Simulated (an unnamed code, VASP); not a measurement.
## Cross-check of SnBr2 between VASP and the unnamed code

Wanted: the spread between two codes on one cell, functional and k mesh. The cell comes out of the VASP series on this material, whose earlier steps may have relaxed, scaled or displaced it; both programs get it as it stands.

Main program and level: unnamed code; plane waves, with VASP 6.6.1 beside it; band structure at PBEsol, spin-orbit coupling, single point at PBEsol, spin-orbit coupling and band structure at PBEsol.

## 1. The starting structure

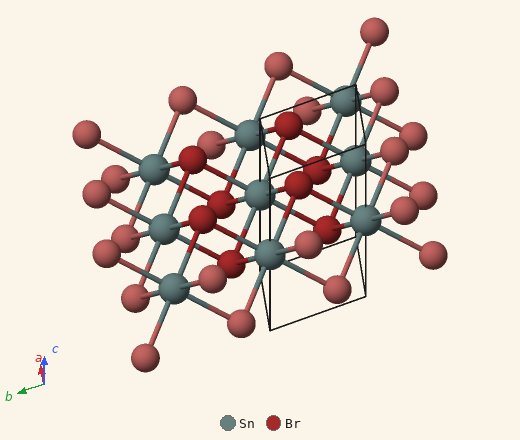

Start, viewed from a free direction; tin teal, bromine red. 2×2×1 cells are drawn. Some periodic images of atoms are drawn too.

## 2. The unnamed code: band structure, PBEsol, spin-orbit coupling

The unnamed code runs on its fully relativistic PAW (standard-fr) files.

The same path points are solved in both programs, so levels can be compared one by one.

input.yaml reads:

```yaml
crystal:
  lattice:
    - [4.329809804, 0.0, 0.0]
    - [-2.164904902, 3.749725283, 0.0]
    - [0.0, 0.0, 6.559905]
  atoms:
    - { symbol: Sn, position: [0.0, 0.0, 0.5] }
    - { symbol: Br, position: [0.666666667, 0.333333333, 0.250509944] }
    - { symbol: Br, position: [0.333333333, 0.666666667, 0.749490056] }
hamiltonian:
  xc: pbesol
  pseudopotentials: { kind: paw_fr }
magnetization:
  noncollinear: true
  spin_orbit: true
kpoints:
  mp_grid: { grid: [8, 8, 4] }
  band_path:
    path:
      - [0.0, 0.0, 0.0]
      - [0.13333, 0.0, 0.0]
      - [0.3, 0.0, 0.0]
      - [0.46667, 0.0, 0.0]
      - [0.46667, 0.06667, 0.0]
      - [0.41111, 0.17778, 0.0]
      - [0.35556, 0.28889, 0.0]
      - [0.28889, 0.28889, 0.0]
      - [0.17778, 0.17778, 0.0]
      - [0.06667, 0.06667, 0.0]
      - [0.0, 0.0, 0.03333]
      - [0.0, 0.0, 0.2]
      - [0.0, 0.0, 0.36667]
      - [0.0, 0.0, 0.5]
      - [0.16667, 0.0, 0.5]
      - [0.3, 0.0, 0.5]
      - [0.46667, 0.0, 0.5]
      - [0.46667, 0.06667, 0.5]
      - [0.41111, 0.17778, 0.5]
      - [0.35556, 0.28889, 0.5]
      - [0.33333, 0.33333, 0.5]
      - [0.28889, 0.28889, 0.5]
      - [0.17778, 0.17778, 0.5]
      - [0.06667, 0.06667, 0.5]
      - [0.5, 0.0, 0.46667]
      - [0.5, 0.0, 0.3]
      - [0.5, 0.0, 0.13333]
      - [0.33333, 0.33333, 0.0]
      - [0.33333, 0.33333, 0.16667]
      - [0.33333, 0.33333, 0.33333]
      - [0.33333, 0.33333, 0.5]
    npoints: 1
scf:
  occupations: { method: gaussian, width: 0.02 }
  n_extra_bands: 14
output:
  forces: true
  stress: true
  eigenvalues: true
  write_density: true
  write_potential: true
  elf: true
  volumetric_format: npy
```

The run is started by

```
$ dft run input.yaml --threads 2 --pin off --max-ram 4608MiB --backend cpu --events-out ev --progress --plain --runs-dir out
```

Numbers of over 12 decimals in the logs are rounded to 6 here.

The log of the run:

```text
scf.n_extra_bands = 14 over 28 filled bands (N_el = 28.0): the run solves 42 bands
Engine: dft, aarch64-unknown-linux-gnu
Pseudopotentials: kind: paw_fr
Pseudopotential: Sn, paw_fr, valence charge 14, recommended cutoff 420 eV (normal), Sn.paw#standard-fr
Pseudopotential: Br, paw_fr, valence charge 7, recommended cutoff 420 eV (normal), Br.paw#standard-fr
Functional definition: PBEsol
  exchange = pbesol_x
  correlation = pbesol_c
non-collinear run that drives no moment, with spin-orbit: no starting moment large enough to seed its density (crystal.atoms[].spin), no starting occupations that ask for one, no magnetisation constraint and no magnetic field, so the semilocal B_xc is pinned to zero
Crystal: 3 atoms, lattice volume = 106.504 Å³
Basis set: ecut = 420 eV, 2055 PW (Γ), exchange–correlation on 60×60×90 points (8 copies of the dense FFT grid, shifted against one another)
Bands: 42, of which v1, the nominal top of the filled ones, is band 28 counted from 1 (27 counted from 0)
Symmetry: 12 space group operations + 12 with time reversal
Magnetic group: BNS 164.86 (UNI 1316), of the structure as read, at distance tolerance 4.7e-5 Å
k-points: 35 of 256
Projection manifold: j_resolved (fully-relativistic pseudo-atomic orbitals)
Non-local potential: Sn, projectors of the file, l = 0: 2, l = 1: 4, l = 2: 4, l = 3: 4
Non-local potential: Br, projectors of the file, l = 0: 2, l = 1: 4, l = 2: 4
PAW form: soft (Blöchl's): semilocal exchange-correlation on the pseudo side does not see the compensation charge
PAW frozen core: Sn, regenerated for the run's functional, and the local potential with it (the file was generated under x = pbe(κ = 0.804, μ = 0.219515), c = pbe(β = 0.066725))
PAW frozen core: Br, regenerated for the run's functional, and the local potential with it (the file was generated under x = pbe(κ = 0.804, μ = 0.219515), c = pbe(β = 0.066725))
PAW one-centre angular grid: Sn, 590 points (default); XC on 64 Gauss nodes
PAW one-centre angular grid: Br, 110 points (default); XC on 64 Gauss nodes
Initial density: superposition of atomic densities (chi_scale 0.1, normalization cell, long waves kept (reshape's long-wave potential 0.15 eV rms))
Initial wavefunctions: pseudopotential atomic-orbital guess
Functional: x = pbesol(κ = 0.804, μ = 0.123457), c = pbesol(β = 0.046)
SCF iter   1: F=—  HF=-11428.186717 eV  |F-HF|=—  |Δ(HF+E_count)|=         —  Δρ=2.33e-2  dr2=1.62e0  dr2_m=0.00e0 (ungated)  ethr=3.10e-3  |M|=0.00e0 ∫|m|=0.00e0 μB  |m|>n=0.0e0 m-floor=0.0e0 τ_xc=0.0e0  β_m=0.30  ⟨swp⟩=9.7  Hψ=4212  notcnv=0  defer=64
preconditioner: auto → Resta (q_TF=auto, 2.184 Å⁻¹)  ε∞=2.9  [insulator: Δε(μ)=1.359 eV  Ē_g=11.089 eV  σ=0.020 eV  W_gap=1.00  n_scr=22 (ndim 8)  ℏωp=15.3 eV  f_vac=0.074  D(μ)=0.00/eV (n_scr^D=0)  ε∞_Penn≈2.9]
spin=Noncollinear: Resta preconditioning applied to the charge; magnetization (m_x, m_y, m_z) channels mix plain (no charge-response kernel on spin).
SCF iter   2: F=—  HF=-11427.820029 eV  |F-HF|=—  |Δ(HF+E_count)|=   3.67e-1  Δρ=1.31e-2  dr2=4.43e-1  dr2_m=0.00e0 (ungated)  ethr=3.10e-3  |M|=0.00e0 ∫|m|=0.00e0 μB  |m|>n=0.0e0 m-floor=0.0e0 τ_xc=0.0e0  β_m=0.45  ⟨swp⟩=2.7  Hψ=1248  notcnv=0  defer=266
SCF iter   3: F=—  HF=-11427.698548 eV  |F-HF|=—  |Δ(HF+E_count)|=   1.21e-1  Δρ=4.11e-3  dr2=2.00e-2  dr2_m=0.00e0 (ungated)  ethr=1.58e-3  |M|=0.00e0 ∫|m|=0.00e0 μB  |m|>n=0.0e0 m-floor=0.0e0 τ_xc=0.0e0  β_m=0.70  ⟨swp⟩=3.5  Hψ=1270  notcnv=0  defer=266
SCF iter   4: F=—  HF=-11427.696871 eV  |F-HF|=—  |Δ(HF+E_count)|=   1.68e-3  Δρ=6.66e-4  dr2=7.72e-4  dr2_m=0.00e0 (ungated)  ethr=7.13e-5  |M|=0.00e0 ∫|m|=0.00e0 μB  |m|>n=0.0e0 m-floor=0.0e0 τ_xc=0.0e0  β_m=0.73  ⟨swp⟩=2.5  Hψ=1324  notcnv=0  defer=266
SCF iter   5: F=—  HF=-11427.697307 eV  |F-HF|=—  |Δ(HF+E_count)|=   4.36e-4  Δρ=2.21e-4  dr2=6.65e-5  dr2_m=0.00e0 (ungated)  ethr=2.76e-6  |M|=0.00e0 ∫|m|=0.00e0 μB  |m|>n=0.0e0 m-floor=0.0e0 τ_xc=0.0e0  β_m=0.86  ⟨swp⟩=2.5  Hψ=1001  notcnv=0  defer=266
SCF iter   6: F=—  HF=-11427.697507 eV  |F-HF|=—  |Δ(HF+E_count)|=   2.00e-4  Δρ=3.61e-5  dr2=2.01e-6  dr2_m=0.00e0 (ungated)  ethr=2.38e-7  |M|=0.00e0 ∫|m|=0.00e0 μB  |m|>n=0.0e0 m-floor=0.0e0 τ_xc=0.0e0  β_m=0.93  ⟨swp⟩=2.0  Hψ=906  notcnv=0  defer=266
SCF iter   7: F=—  HF=-11427.697516 eV  |F-HF|=—  |Δ(HF+E_count)|=   9.72e-6  Δρ=9.83e-6  dr2=1.96e-7  dr2_m=0.00e0 (ungated)  ethr=7.16e-9  |M|=0.00e0 ∫|m|=0.00e0 μB  |m|>n=0.0e0 m-floor=0.0e0 τ_xc=0.0e0  β_m=0.97  ⟨swp⟩=2.0  Hψ=917  notcnv=0  defer=266
SCF iter   8: F=-11427.697517 eV  HF=-11427.697517 eV  |F-HF|=3.83e-8  |Δ(HF+E_count)|=   7.57e-7  Δρ=3.30e-6  dr2=1.45e-8  dr2_m=0.00e0 (ungated)  ethr=3.57e-10  |M|=0.00e0 ∫|m|=0.00e0 μB  |m|>n=0.0e0 m-floor=0.0e0 τ_xc=0.0e0  ⟨swp⟩=19.4  Hψ=6453  notcnv=0
SCF 1 converged in 8 iterations: F = -11427.697517 eV  dr2 = 1.45e-8
  greatest PAW one-centre occupation: 0.993 electrons in one spin orbital (limit 2), on the Sn atom at site 0 (counted from 0), in its partial waves of l = 2
NSCF: frozen V_eff on 31 k-points
SCF converged after 8 iterations
Magnetization: |M| = 0.0000 μB,  M = (+0.0000, +0.0000, +0.0000) μB
Absolute magnetization: 0.0000 μB (∫|m|)
  site 0: m = (+0.0000, +0.0000, +0.0000) μB, |m| = 0.0000 μB  (R = 1.23 Å)
  site 1: m = (+0.0000, +0.0000, +0.0000) μB, |m| = 0.0000 μB  (R = 1.23 Å)
  site 2: m = (+0.0000, +0.0000, +0.0000) μB, |m| = 0.0000 μB  (R = 1.23 Å)
Free energy (F): -11427.697517 eV
Harris-Foulkes:  -11427.697517 eV  (|F-HF|=3.83e-8)
Internal energy: -11427.697517 eV  (E = F + TS)
E sigma→0 (E₀):  -11427.697517 eV
Fermi energy:    4.003913 eV
--- Per-component energies (eV) ---
  E_band       = -212.617345
  E_kinetic    = 450.358535
  E_local      = -1982.657202  (includes V_loc(G=0)·N_el)
  E_nonlocal   = 109.848923
  E_hartree    = 941.418892
  E_xc         = -902.501701
  E_vxc        = -303.994554  (∫ρ·V_xc dr)
  E_paw        = -8468.192981  (= ΣΔE_a)
  E_vpaw       = -369.008250  (= ΣTr[D̂ρ^β])
  E_aug_tail   = -0.000001  (compensation charges beyond the density's cutoff)
  E_ewald      = -1576.445110
  E_core_change = 0.473128  (= ΣΔE_core)
  E_smearing   = -0.000000  (= −TS)
  E_closure    = 0.000000  (closes the sum)
  Σ components = -11427.697517   (vs F -11427.697517, Δ=0.00e0)
--- Forces (eV/Å), atoms counted from 1 ---
  atom   1  Sn     0.00000000    -0.00000000     0.00000000
  atom   2  Br     0.00000000     0.00000000     0.00086667
  atom   3  Br     0.00000000    -0.00000000    -0.00086667
  max |Σ_I F_I| component: 1.23e-31 eV/Å
--- Stress (GPa, compression-positive) ---
       -0.380333       0.000000       0.000000
       -0.000000      -0.380333       0.000000
        0.000000       0.000000      -0.085780
  P = ⅓ Tr σ = -0.2821 GPa (-2.821 kbar)
--- Band table (eV; the first three rows and the last of 35) ---
  k-point 0: bands = [... 24 lower, 1.8549, 1.8549, 2.0366, 2.0366, 5.1051, 5.1051, 6.4625, 6.4625, ... 10 higher]
  k-point 1: bands = [... 24 lower, 1.5690, 1.5690, 2.5978, 2.5978, 5.0045, 5.0045, 6.4010, 6.4010, ... 10 higher]
  k-point 2: bands = [... 24 lower, 1.6033, 1.6033, 2.9003, 2.9003, 4.8906, 4.8906, 6.3415, 6.3415, ... 10 higher]
  k-point 34: bands = [... 24 lower, 1.6405, 1.6405, 3.1168, 3.1168, 6.5554, 6.5554, 6.8719, 6.8719, ... 10 higher]
```

Run time: 51 s. Hardware: 2 threads of Arm Neoverse N1, shared host; peak memory 0.62 GiB; 1.7 min of CPU time.

The column dr2 measures how far the density is from self-consistency, as an energy; F and HF (Harris–Foulkes) agree once it is small.

## 3. VASP: band structure, PBEsol, spin-orbit coupling

The same cell, functional, mesh and smearing now go to VASP, with its own data sets and cutoff.

Lines of VASP's logs that name or quote its potential files are left out.

INCAR reads:

```
SYSTEM = SnBr2
PREC = Accurate
ENCUT = 400
EDIFF = 1E-06
NELM = 100
ISMEAR = 0
SIGMA = 0.02
LREAL = .FALSE.
ALGO = Normal
GGA = PS
LNONCOLLINEAR = .TRUE.
MAGMOM = 0 0 0 0 0 0 0 0 0
NBANDS = 40
GGA_COMPAT = .FALSE.
LASPH = .TRUE.
LSORBIT = .TRUE.
LORBIT = 11
LWAVE = .FALSE.
LCHARG = .FALSE.
KPAR = 4
ISIF = 2
```

POSCAR reads:

```
SnBr2
1.0
    4.3298098040      0.0000000000      0.0000000000
   -2.1649049020      3.7497252830      0.0000000000
    0.0000000000      0.0000000000      6.5599050000
Sn Br
1 2
Direct
    0.0000000000      0.0000000000      0.5000000000
    0.6666666670      0.3333333330      0.2505099440
    0.3333333330      0.6666666670      0.7494900560
```

KPOINTS reads:

```
Automatic mesh
0
Gamma
8 8 4
0 0 0
```

KPOINTS_OPT reads:

```
Line mode
16
Line-mode
Reciprocal
  0.00000000   0.00000000   0.00000000 GAMMA
  0.50000000   0.00000000   0.00000000 M

  0.50000000   0.00000000   0.00000000 M
  0.33333333   0.33333333   0.00000000 K

  0.33333333   0.33333333   0.00000000 K
  0.00000000   0.00000000   0.00000000 GAMMA

  0.00000000   0.00000000   0.00000000 GAMMA
  0.00000000   0.00000000   0.50000000 A

  0.00000000   0.00000000   0.50000000 A
  0.50000000   0.00000000   0.50000000 L

  0.50000000   0.00000000   0.50000000 L
  0.33333333   0.33333333   0.50000000 H

  0.33333333   0.33333333   0.50000000 H
  0.00000000   0.00000000   0.50000000 A

  0.50000000   0.00000000   0.50000000 L
  0.50000000   0.00000000   0.00000000 M

  0.33333333   0.33333333   0.00000000 K
  0.33333333   0.33333333   0.50000000 H
```

Potentials, in the order of the species: Sn_d and Br (PBE family, release 64).

The run is started by

```
$ mpirun -np 4 vasp_ncl
```

The log of the run:

```text
[banner, memory and clock lines left out]
running    4 mpi-ranks, on    1 nodes
 distrk:  each k-point on    1 cores,    4 groups
 distr:  one band on    1 cores,    1 groups

 POSCAR found type information on POSCAR SnBr
 POSCAR found :  2 types and       3 ions
|                                                                             |
|               ----> ADVICE to this user running VASP <----                  |
|                                                                             |
|     You enforced a specific xc type in the INCAR file but a different       |
|     [... a line on the potential file left out ...]
|     I HOPE YOU KNOW WHAT YOU ARE DOING!                                     |
|                                                                             |

 LDA part: xc-table for (Slater+PW92), standard interpolation
 POSCAR, INCAR and KPOINTS ok, starting setup
 FFT: planning ... GRIDC
 FFT: planning ... GRID_SOFT
 FFT: planning ... GRID
 WAVECAR not read
 entering main loop
       N       E                     dE             d eps       ncg     rms          rms(c)
DAV:   1     0.250266676790E+03    0.25027E+03   -0.10845E+04  2888   0.126E+03
DAV:   2     0.281660601229E+02   -0.22210E+03   -0.21188E+03  3040   0.353E+02
DAV:   3    -0.871279537595E+01   -0.36879E+02   -0.36107E+02  3360   0.143E+02
DAV:   4    -0.104610967951E+02   -0.17483E+01   -0.17403E+01  3312   0.367E+01
DAV:   5    -0.105045942758E+02   -0.43497E-01   -0.43489E-01  3624   0.583E+00    0.475E+00
DAV:   6    -0.102460437058E+02    0.25855E+00   -0.33648E-01  3864   0.492E+00    0.270E+00
DAV:   7    -0.102376998446E+02    0.83439E-02   -0.13210E-01  3664   0.208E+00    0.116E+00
DAV:   8    -0.102388385854E+02   -0.11387E-02   -0.94443E-03  3264   0.780E-01    0.569E-01
DAV:   9    -0.102396688363E+02   -0.83025E-03   -0.20750E-03  3288   0.425E-01    0.111E-01
DAV:  10    -0.102398006747E+02   -0.13184E-03   -0.32204E-04  3448   0.178E-01    0.447E-02
DAV:  11    -0.102398643898E+02   -0.63715E-04   -0.10312E-04  3312   0.647E-02    0.163E-02
DAV:  12    -0.102398668635E+02   -0.24737E-05   -0.69272E-06  3432   0.169E-02    0.644E-03
DAV:  13    -0.102398675175E+02   -0.65403E-06   -0.55875E-07  2232   0.574E-03
   1 F= -.10239868E+02 E0= -.10239868E+02  d E =-.326250E-19  mag=    -0.0000    -0.0000    -0.0000
 Start KPOINTS_OPT (optional k-point list driver)
k-point batch [1-35\144]
       N       E                     dE             ncg
DAV:   1    -0.309392118977E+03   -0.18727E+05     2928
DAV:   2    -0.801327019506E+04   -0.77039E+04     3008
DAV:   3    -0.926849062181E+04   -0.12552E+04     3440
DAV:   4    -0.932641169010E+04   -0.57921E+02     3320
DAV:   5    -0.932778405530E+04   -0.13724E+01     3456
DAV:   6    -0.932782473575E+04   -0.40680E-01     3720
DAV:   7    -0.932782615227E+04   -0.14165E-02     3752
DAV:   8    -0.932782618562E+04   -0.33346E-04     3448
DAV:   9    -0.932782618622E+04   -0.60368E-06     1952
[...]
k-point batch [141-144\144]
       N       E                     dE             ncg
DAV:   1     0.206634678053E+05   -0.30803E+04      344
DAV:   2     0.198015206144E+05   -0.86195E+03      336
DAV:   3     0.196641093411E+05   -0.13741E+03      392
DAV:   4     0.196582304719E+05   -0.58789E+01      400
DAV:   5     0.196580991497E+05   -0.13132E+00      408
DAV:   6     0.196580957531E+05   -0.33966E-02      416
DAV:   7     0.196580956347E+05   -0.11837E-03      400
DAV:   8     0.196580956288E+05   -0.59056E-05      424
DAV:   9     0.196580956288E+05   -0.41669E-07      224
```

Hardware: 4 MPI ranks of Intel Xeon 6975P-C (Granite Rapids), shared host.

Parts of OUTCAR (step 3):

```text
ion  position               nearest neighbor table
   1  0.000  0.000  0.500-   2 2.99   3 2.99   3 2.99   2 2.99   2 2.99   3 2.99
   2  0.667  0.333  0.251-   1 2.99   1 2.99   1 2.99
   3  0.333  0.667  0.749-   1 2.99   1 2.99   1 2.99

  LATTYP: Found a hexagonal cell.
 ALAT       =     4.3298098040
 C/A-ratio  =     1.5150561565

 Subroutine GETGRP returns: Found 12 space group operations
 (whereof 12 operations were pure point group operations)

The static configuration has the point symmetry D_3d.

 Found     35 irreducible k-points:

   k-points           NKPTS =     35   k-points in BZ     NKDIM =     35   number of bands    NBANDS=     40

   dimension x,y,z NGX =    28 NGY =   28 NGZ =   48
   dimension x,y,z NGXF=    56 NGYF=   56 NGZF=   96

   ENCUT  =  400.0 eV  29.40 Ry    5.42 a.u.   7.06  7.06 10.70*2*pi/ulx,y,z

   NELECT =      28.0000    total number of electrons

 k-points in reciprocal lattice and weights: Automatic mesh
   0.00000000  0.00000000  0.00000000       0.004
   0.12500000  0.00000000  0.00000000       0.023
   0.25000000  0.00000000  0.00000000       0.023
   0.37500000  0.00000000  0.00000000       0.023
   0.50000000  0.00000000  0.00000000       0.012
   0.12500000  0.12500000  0.00000000       0.023
   0.25000000  0.12500000  0.00000000       0.047
   0.37500000  0.12500000  0.00000000       0.047
   0.25000000  0.25000000  0.00000000       0.023
[...]
0.25000000  0.25000000  0.50000000       0.023
   0.37500000  0.25000000  0.50000000       0.023

 average (electrostatic) potential at core
       1-104.8881       2 -63.6638       3 -63.6638

 E-fermi :   1.3252

 k-point     1 :       0.0000    0.0000    0.0000
  band No.  band energies     occupation
    ...
     24      -0.4066      1.00000
     25      -0.0591      1.00000
     26      -0.0591      1.00000
     27       0.1219      1.00000
     28       0.1219      1.00000
     29       3.1962      0.00000
     30       3.1962      0.00000
     31       4.5577      0.00000
     32       4.5577      0.00000
     33       4.9485      0.00000
    ...

 k-point     2 :       0.1250    0.0000    0.0000
  band No.  band energies     occupation
    ...
     24      -0.4402      1.00000
     25      -0.0808      1.00000
     26      -0.0808      1.00000
     27       0.6739      1.00000
     28       0.6739      1.00000
     29       3.5649      0.00000
     30       3.5649      0.00000
     31       4.4179      0.00000
     32       4.4179      0.00000
     33       4.9337      0.00000
    ...

 k-point     3 :       0.2500    0.0000    0.0000
  band No.  band energies     occupation
    ...
     24      -0.4707      1.00000
     25      -0.1586      1.00000
     26      -0.1586      1.00000
     27       1.0072      1.00000
     28       1.0072      1.00000
     29       3.8106      0.00000
     30       3.8106      0.00000
     31       4.8082      0.00000
     32       4.8082      0.00000
     33       5.1645      0.00000
    ...

  Total       -0.2660228     -0.2660228     -0.0739967      0.0000000      0.0000000      0.0000000
  in kB       -4.0018756     -4.0018756     -1.1131594      0.0000000      0.0000000      0.0000000
  external PRESSURE =      -3.0389702 kB  Pullay stress =       0.0000000 kB

  energy-cutoff  :      400.00
  volume of cell :      106.50
      direct lattice vectors                 reciprocal lattice vectors
     4.329809804  0.000000000  0.000000000     0.230957027  0.133343102  0.000000000
    -2.164904902  3.749725283  0.000000000     0.000000000  0.266686204  0.000000000
     0.000000000  0.000000000  6.559905000     0.000000000  0.000000000  0.152441232

 POSITION                                       TOTAL-FORCE (eV/Angst)
 -----------------------------------------------------------------------------------
      0.00000      0.00000      3.27995         0.000000      0.000000      0.000000
      2.16490      1.24991      1.64332         0.000000      0.000000     -0.005051
     -0.00000      2.49982      4.91658        -0.000000      0.000000      0.005051
 -----------------------------------------------------------------------------------
    total drift:                               -0.000000      0.000000      0.000000

  FREE ENERGIE OF THE ION-ELECTRON SYSTEM (eV)
  ---------------------------------------------------
  free  energy   TOTEN  =       -10.2398675175 eV

  energy  without entropy=      -10.2398675175  energy(sigma->0) =      -10.23986752

 Spin-Orbit-Coupling matrix elements
 Ion:    1  E_soc:     -0.0733052
 Ion:    2  E_soc:     -0.0575149
 Ion:    3  E_soc:     -0.0575149

 total charge
# of ion       s       p       d       tot
------------------------------------------
    1        1.460   0.530   9.991  11.981
    2        1.611   3.191   0.013   4.814
    3        1.611   3.191   0.013   4.814
--------------------------------------------------
tot          4.682   6.911  10.016  21.610

 magnetization (x)
# of ion       s       p       d       tot
------------------------------------------
    1       -0.000   0.000   0.000  -0.000
    2       -0.000   0.000   0.000   0.000
    3       -0.000   0.000   0.000  -0.000
--------------------------------------------------
tot         -0.000   0.000   0.000   0.000

 magnetization (y)
# of ion       s       p       d       tot
------------------------------------------
    1        0.000   0.000   0.000   0.000
    2       -0.000   0.000   0.000  -0.000
    3       -0.000   0.000   0.000  -0.000
--------------------------------------------------
tot         -0.000   0.000   0.000  -0.000

 magnetization (z)
# of ion       s       p       d       tot
------------------------------------------
    1       -0.000   0.000  -0.000  -0.000
    2        0.000   0.000   0.000   0.000
    3        0.000   0.000   0.000   0.000
--------------------------------------------------
tot         -0.000   0.000  -0.000  -0.000

[... 3 further parts left out ...]
```

The run ends at a pressure of -0.30 GPa, with forces up to 0.0051 eV/Å.

[end of part 1 of 2]

[Lines on the potential files, build, host, timing and source positions are cut from VASP's logs without a mark.]

[Logs are printed without paths, hosts, clocks, repeated set-up lines and the standing remarks that a program may print on its own settings, such as how far it seeks lower states.]

[Hosts, paths, dates, database ids (printed as entryN), source tags and the programs' standing remarks are cut or masked in the printed files.]
